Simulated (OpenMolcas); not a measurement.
# C2H5GeN (SMILES C1=[N][GeH2][CH2]1): a chain of runs, part 3 of 3

OpenMolcas 26.06.

## Step 6: The energy along one coordinate at MC-PDFT[tPBE](2,2)/ANO-R1 (sfX2C, RICD fitting) (run 5)

Contents of step5.input:

```
>>> COPY $CurrDir/step2.RasOrb $Project.RasOrb
>>> ForEach K in (1, 2, 3, 4, 5, 6, 7, 8, 9)

&GATEWAY
 COORD=$CurrDir/point$K.xyz
 BASIS=ANO-R1
 GROUP=NoSym
 RICD

&SEWARD

&RASSCF
 FILEORB=$Project.RasOrb
 SPIN=1
 NACTEL=2 0 0
 INACTIVE=27
 RAS2=2
 ORBLISTING=Nothing

&MCPDFT
 KSDFT=T:PBE
>>> EndDo
```

Launch:

```sh
$ export MOLCAS_MEM=1860
$ pymolcas step5.input > step5.log
```

The log of the run:

```text
--- Start Module: gateway ---

                                              &GATEWAY

                       available to each process: 1.9 GB of memory, 1 thread

++    Symmetry information:
      ---------------------

                    Character Table for C1

                             E
                    a        1  x, y, xy, Rz, z, xz, Ry, yz, Rx, I
--

++    Basis set information:
      ----------------------

      Basis set label: C.ANO-R...3S2P1D.

      Electronic valence basis set:
      ------------------
      Associated Effective Charge   6.000000 au
      Associated Actual Charge      6.000000 au
      Nuclear Model: Finite nucleus - Gaussian distribution
        Gaussian exponent, Xi/bohr**(-2):  6.80775E+08

      Shell  nPrim  nBasis  Cartesian Spherical Contaminant
         s      12       3        X
         p       7       2        X
         d       3       1                 X

      Basis set label: N.ANO-R...3S2P1D.

      Electronic valence basis set:
      ------------------
      Associated Effective Charge   7.000000 au
      Associated Actual Charge      7.000000 au
      Nuclear Model: Finite nucleus - Gaussian distribution
        Gaussian exponent, Xi/bohr**(-2):  6.28656E+08

      Shell  nPrim  nBasis  Cartesian Spherical Contaminant
         s      13       3        X
         p       8       2        X
         d       4       1                 X

      Basis set label: GE.ANO-R...5S4P3D1F.

      Electronic valence basis set:
      ------------------
      Associated Effective Charge  32.000000 au
      Associated Actual Charge     32.000000 au
      Nuclear Model: Finite nucleus - Gaussian distribution
        Gaussian exponent, Xi/bohr**(-2):  2.52356E+08

      Shell  nPrim  nBasis  Cartesian Spherical Contaminant
         s      20       5        X
         p      15       4        X
         d       9       3                 X
         f       6       1                 X

      Basis set label: C.ANO-R...3S2P1D.

      Electronic valence basis set:
      ------------------
      Associated Effective Charge   6.000000 au
      Associated Actual Charge      6.000000 au
      Nuclear Model: Finite nucleus - Gaussian distribution
        Gaussian exponent, Xi/bohr**(-2):  6.80775E+08

      Shell  nPrim  nBasis  Cartesian Spherical Contaminant
         s      12       3        X
         p       7       2        X
         d       3       1                 X

      Basis set label: H.ANO-R...2S1P.

      Electronic valence basis set:
      ------------------
      Associated Effective Charge   1.000000 au
      Associated Actual Charge      1.000000 au
      Nuclear Model: Finite nucleus - Gaussian distribution
        Gaussian exponent, Xi/bohr**(-2):  2.12482E+09

      Shell  nPrim  nBasis  Cartesian Spherical Contaminant
         s       7       2        X
         p       4       1        X
--

++    Molecular structure info:
      -------------------------

                    ************************************************
                    **** Cartesian Coordinates / bohr, angstrom ****
                    ************************************************

     Center  Label                x              y              z                     x              y              z
        1      C1              -0.445571      -1.139116      -2.188509             -0.235786      -0.602794      -1.158109
        2      N2               1.864997      -0.445208      -2.313987              0.986914      -0.235594      -1.224509
        3      GE3              1.615553       0.959047       1.001538              0.854914       0.507506       0.529991
[... 5 lines of this table left out ...]
        9      H9              -2.389721      -2.099096       1.361909             -1.264586      -1.110794       0.720691

                    ***************************************
                    *    InterNuclear Distances / bohr    *
                    ***************************************

               1 C1            2 N2            3 GE3           4 C4            5 H5            6 H6
    1 C1       0.000000
    2 N2       2.415777        0.000000
    3 GE3      4.339000        3.609274        0.000000
    4 C4       2.857032        4.448371        3.746872        0.000000
[... 4 lines of this table left out ...]
    9 H9       4.160138        5.860903        5.052161        2.063286        5.082533        7.338148

               7 H7            8 H8            9 H9
    7 H7       0.000000
    8 H8       7.338210        0.000000
    9 H9       6.146115        3.358533        0.000000

                    *******************************************
                    *    InterNuclear Distances / angstrom    *
                    *******************************************

               1 C1            2 N2            3 GE3           4 C4            5 H5            6 H6
    1 C1       0.000000
    2 N2       1.278374        0.000000
    3 GE3      2.296100        1.909946        0.000000
    4 C4       1.511876        2.353977        1.982759        0.000000
[... 4 lines of this table left out ...]
    9 H9       2.201450        3.101456        2.673489        1.091844        2.689561        3.883181

               7 H7            8 H8            9 H9
    7 H7       0.000000
    8 H8       3.883213        0.000000
    9 H9       3.252384        1.777259        0.000000

[... 160 lines left out ...]
      Convergence after 10 iterations
[... 12 lines left out ...]
      conf/sym  11     Coeff  Weight
[... 14 lines left out ...]
      RASSCF energy for state  1                  -2230.29342829
[... 42 lines left out ...]
      Dipole Moment (debye):
[... 119 lines left out ...]
      Wave function energy weight                0.00
[... 290 lines left out ...]
      Nuclear repulsion energy =  262.02889057
[... 90 lines left out ...]
      printout of CI-coefficients larger than  0.05 for root  1
[... 9 lines left out ...]
      *                                                    Final results                                                     *
[... 19 lines left out ...]
::    RASSCF root number  1 Total energy:  -2230.30367774
[... 91 lines left out ...]
      Spin density orbitals for root   1 are written to the SPDORB.1 file
[... 117 lines left out ...]
      Total MCPDFT energy for state   1                                 -2232.36654948
[... 308 lines left out ...]
      Convergence after  9 iterations
[... 12 lines left out ...]
      conf/sym  11     Coeff  Weight
[... 14 lines left out ...]
      RASSCF energy for state  1                  -2230.29871976
[... 42 lines left out ...]
      Dipole Moment (debye):
[... 117 lines left out ...]
      Wave function energy weight                0.00
[... 290 lines left out ...]
      Nuclear repulsion energy =  260.72705602
[... 90 lines left out ...]
      printout of CI-coefficients larger than  0.05 for root  1
[... 9 lines left out ...]
      *                                                    Final results                                                     *
[... 19 lines left out ...]
::    RASSCF root number  1 Total energy:  -2230.27823047
[... 91 lines left out ...]
      Spin density orbitals for root   1 are written to the SPDORB.1 file
[... 117 lines left out ...]
      Total MCPDFT energy for state   1                                 -2232.34159924
[... 304 lines left out ...]
      Convergence after 10 iterations
[... 12 lines left out ...]
      conf/sym  11     Coeff  Weight
[... 14 lines left out ...]
      RASSCF energy for state  1                  -2230.24461382
[... 42 lines left out ...]
      Dipole Moment (debye):
[... 117 lines left out ...]
      Wave function energy weight                0.00
[... 286 lines left out ...]
      Nuclear repulsion energy =  259.06477706
[... 90 lines left out ...]
      printout of CI-coefficients larger than  0.05 for root  1
[... 9 lines left out ...]
      *                                                    Final results                                                     *
[... 19 lines left out ...]
::    RASSCF root number  1 Total energy:  -2230.20726479
[... 91 lines left out ...]
      Spin density orbitals for root   1 are written to the SPDORB.1 file
[... 117 lines left out ...]
      Total MCPDFT energy for state   1                                 -2232.26946511
[... 304 lines left out ...]
      Convergence after 11 iterations
[... 12 lines left out ...]
      conf/sym  11     Coeff  Weight
[... 14 lines left out ...]
      RASSCF energy for state  1                  -2230.17640527
[... 42 lines left out ...]
      Dipole Moment (debye):
[... 117 lines left out ...]
      Wave function energy weight                0.00
[... 286 lines left out ...]
      Nuclear repulsion energy =  257.37703554
[... 90 lines left out ...]
      printout of CI-coefficients larger than  0.05 for root  1
[... 9 lines left out ...]
      *                                                    Final results                                                     *
[... 19 lines left out ...]
::    RASSCF root number  1 Total energy:  -2230.15543519
[... 91 lines left out ...]
      Spin density orbitals for root   1 are written to the SPDORB.1 file
[... 117 lines left out ...]
      Total MCPDFT energy for state   1                                 -2232.20997577
[... 304 lines left out ...]
      Convergence after 10 iterations
[... 12 lines left out ...]
      conf/sym  11     Coeff  Weight
[... 14 lines left out ...]
      RASSCF energy for state  1                  -2230.14613590
[... 42 lines left out ...]
      Dipole Moment (debye):
[... 31 lines left out ...]
++    Natural Bond Order analysis
      ---------------------------
      Based on LoProp computed density
      -------------------------------------------------------------------------------------
      Atom A       Atom B       Bond Order
      -------------------------------------------------------------------------------------
      NBO located      0.997 non-bonded electrons on atom C1
      NBO located      0.998 non-bonded electrons on atom N2
      NBO located      0.996 non-bonded electrons on atom GE3
      NBO located      1.002 non-bonded electrons on atom GE3
      NBO located      1.001 non-bonded electrons on atom GE3
      NBO located      1.001 non-bonded electrons on atom GE3
      NBO located      0.998 non-bonded electrons on atom GE3
      NBO located      0.998 non-bonded electrons on atom GE3
      NBO located      0.999 non-bonded electrons on atom GE3
      NBO located      0.999 non-bonded electrons on atom GE3
      NBO located      1.000 non-bonded electrons on atom GE3
      NBO located      1.000 non-bonded electrons on atom GE3
      NBO located      1.000 non-bonded electrons on atom GE3
      NBO located      1.000 non-bonded electrons on atom GE3
      NBO located      1.000 non-bonded electrons on atom GE3
      NBO located      1.000 non-bonded electrons on atom GE3
      NBO located      0.998 non-bonded electrons on atom C4
      The remaining   13.870 electrons are to be considered as diffuse
--

--

      Average orbitals are written to the RASORB file
      Natural orbitals for root   1 are written to the RASORB.1 file
      Spin density orbitals for root   1 are written to the SPDORB.1 file

--- Stop Module: rasscf /rc=_RC_ALL_IS_WELL_ ---
--- Module rasscf spent 7 seconds ---

--- Start Module: mcpdft ---

                                              &MCPDFT

                       available to each process: 1.9 GB of memory, 1 thread

 ###############################################################################
 ###    WARNING: Deprecation warning: KSDF should be replaced                ###
 ###    with FUNC keyword                                                    ###
 ###############################################################################

++    Wave function specifications:
      -----------------------------

      Number of closed shell electrons          54
      Number of electrons in active shells       2
      Max number of holes in RAS1 space          0
      Max nr of electrons in RAS3 space          0
      Number of inactive orbitals               27
      Number of active orbitals                  2
      Number of secondary orbitals              77
      Spin quantum number                      0.0
      State symmetry                             1
      Number of CSFs                             3
      Number of RASSCF root(s) available         1
--

++    Orbital specifications:
      -----------------------

      Symmetry species                           1
                                                 a
      Frozen orbitals                            0
      Inactive orbitals                         27
      Active orbitals                            2
      RAS1 orbitals                              0
      RAS2 orbitals                              2
      RAS3 orbitals                              0
      Secondary orbitals                        77
      Deleted orbitals                           0
      Number of basis functions                106
--

++    MCPDFT specifications:
      ----------------------

      Cholesky decomposition                     On
      Type of calculation                        MC-PDFT
      On-Top Functional                          T:PBE
      Exchange scaling factor                    1.00
      Correlation scaling factor                 1.00
      Wave function energy weight                0.00
--

      Numerical integration parameters
      --------------------------------
      Radial quadrature type:                         MHL
      Size of radial grid:                            75
      Lebedev angular grid:                           29
      Angular grid pruned with the crowding factor:  3.00E+00
                                 and fading factor:  6.00E+00
      Screening threshold for integral computation:   1.00E-11
      Radial quadrature accuracy:                     1.00E-25
      Maximum batch size:                             128
      AO values are stored on disk

++    DFT functional specifications:
      ------------------------------
      Using Libxc version: 6.2.2
      Please cite the following reference:
      S. Lehtola, C. Steigemann, M. J.T. Oliveira, and M. A.L. Marques.,  SoftwareX 7, 1–5 (2018) doi:10.1016/j.softx.2017.11.002

      * Perdew, Burke & Ernzerhof
        - J. P. Perdew, K. Burke, and M. Ernzerhof.,  Phys. Rev. Lett. 77, 3865 (1996) doi:10.1103/PhysRevLett.77.3865
        - J. P. Perdew, K. Burke, and M. Ernzerhof.,  Phys. Rev. Lett. 78, 1396 (1997) doi:10.1103/PhysRevLett.78.1396
      * Perdew, Burke & Ernzerhof
        - J. P. Perdew, K. Burke, and M. Ernzerhof.,  Phys. Rev. Lett. 77, 3865 (1996) doi:10.1103/PhysRevLett.77.3865
        - J. P. Perdew, K. Burke, and M. Ernzerhof.,  Phys. Rev. Lett. 78, 1396 (1997) doi:10.1103/PhysRevLett.78.1396
--
   File JOBOLD not found -- use JOBIPH.
      The MO-coefficients are taken from the file:
      JOBIPH
 Reference MC-SCF energies taken from JOBIPH

++    MC-PDFT RESULTS, STATE 0001
      ---------------------------

      MCSCF reference energy                                            -2230.14613590

      Integrated total density:                                                 56.000
      Integrated alpha density before functional transformation:                28.000
      Integrated  beta density before functional transformation:                28.000
      Integrated alpha density  after functional transformation:                28.958
      Integrated  beta density  after functional transformation:                27.042
      Integrated alpha tau     before functional transformation:                 0.000
      Integrated  beta tau     before functional transformation:                 0.000
      Integrated alpha tau      after functional transformation:                 0.000
      Integrated  beta tau      after functional transformation:                 0.000
      NOTE:
      Densities after transformation are intermediate quantities
      and should not be interpreted as real spin densities

      Exchange energy scaling factor                                          1.000000
      Correlation energy scaling factor                                       1.000000

      Integrated alpha exchange energy                                      -48.936432
      Integrated beta  exchange energy                                      -48.152755
      Integrated  correlation   energy                                       -2.291985

      Nuclear Repulsion energy                                            256.39159909
      CASSCF contribution energy                                        -2132.81687497
      On-top energy                                                       -99.38117195

      Total MCPDFT energy for state   1                                 -2232.19804692
--

::    MCPDFT root number  1 Total energy:  -2232.19804692

--- Stop Module: mcpdft /rc=_RC_ALL_IS_WELL_ ---
--- Module mcpdft spent 2 seconds ---

>>> END FOREACH

.##################.
.# Happy landing! #.
.##################.

    Timing: Wall=191.11 User=180.40 System=10.53
```

Wall time 3.2 min (1 thread of Intel Xeon Platinum 8259CL at 2.50GHz (Skylake/Cascade Lake), shared host); peak memory 0.16 GiB.

The scan, from its lowest point:

```
H5–C1 (Å)  energy (kJ/mol)
    0.988             26.7
    1.098              0.0
    1.208             12.6
    1.373             65.5
    1.592            153.6
    1.867            254.9
    2.196            344.1
    2.635            411.1
    3.294            442.4
```

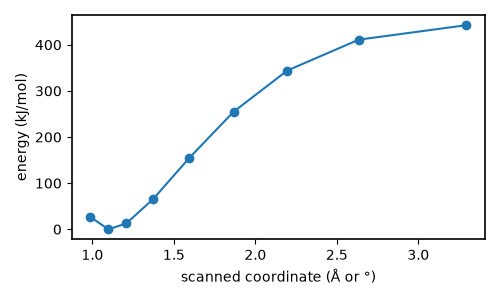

Energy along the scan.

## Step 7: What came out

What follows sums up all 3 parts.

| quantity | value |
| --- | --- |
| run 1, HF/ANO-R0: total energy | -2229.62259 Eh |
| run 1, HF/ANO-R0: dipole moment | 1.56 D |
| run 1, HF/ANO-R0: HOMO energy | -10.91 eV |
| run 1, HF/ANO-R0: LUMO energy | 2.66 eV |
| run 1, HF/ANO-R0: HOMO–LUMO gap | 13.57 eV |
| run 2, CASSCF(2,2)/ANO-R1: total energy | -2230.30368 Eh |
| run 2, CASSCF(2,2)/ANO-R1: dipole moment (CASSCF density) | 2.73 D |
| run 3, CASPT2(2,2)/ANO-R1: lowest energy of the scan | -2231.21470 Eh |
| run 4, SC-NEVPT2(2,2)/ANO-R1: lowest energy of the scan | -2231.21012 Eh |
| run 5, MC-PDFT[tPBE](2,2)/ANO-R1: lowest energy of the scan | -2232.36655 Eh |

In words: Mulliken charges (run 2, CASSCF(2,2)/ANO-R1) run from -0.45 on N2 to +0.66 on Ge3.
